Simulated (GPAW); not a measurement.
# BaAlGeH: electron bands

BaAlGeH in the trigonal space group P3m1, a = 4.345 Å and c = 5.216 Å. The bands below were taken from an LDA calculation by GPAW (a plane-wave cutoff of 600 eV). Dots are the computed points. Zero is the top of the valence band.

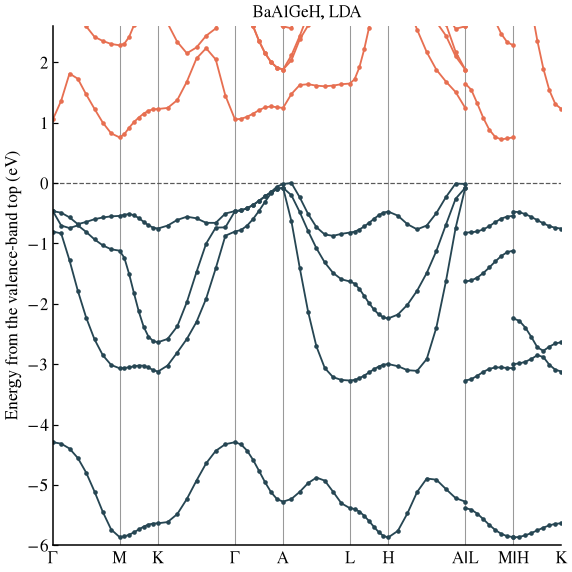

Along this path the valence-band top lies between A and L (about 12 % of the way from A) and the conduction-band bottom between M and L (about 25 % of the way from M). The gap between them is 0.72 eV and indirect; the smallest vertical gap is 1.26 eV, at A. Another maximum, between A and H (about 12 % of the way from A), lies only 8 meV lower. The top valence bands (3 of them) reach down to −3.3 eV. A gap of 1.0 eV parts them from the next set. Gaps from LDA tend to fall short of measured ones, often by a third or more. Spin–orbit coupling isn't included.

Measured cost of this study's runs, whether or not they are used above (GPAW, LDA, BaAlGeH, 4 atoms, cutoff 600 eV), all on 4 MPI ranks of Arm Neoverse V2, shared host:

| run | k-mesh | wall time |
| --- | --- | --- |
| SCF | 6×6×6 | 8.2 s |
| bands | – | 13 s |

Each time is that of one step. Some steps read the files of earlier runs, which need not all be listed here.
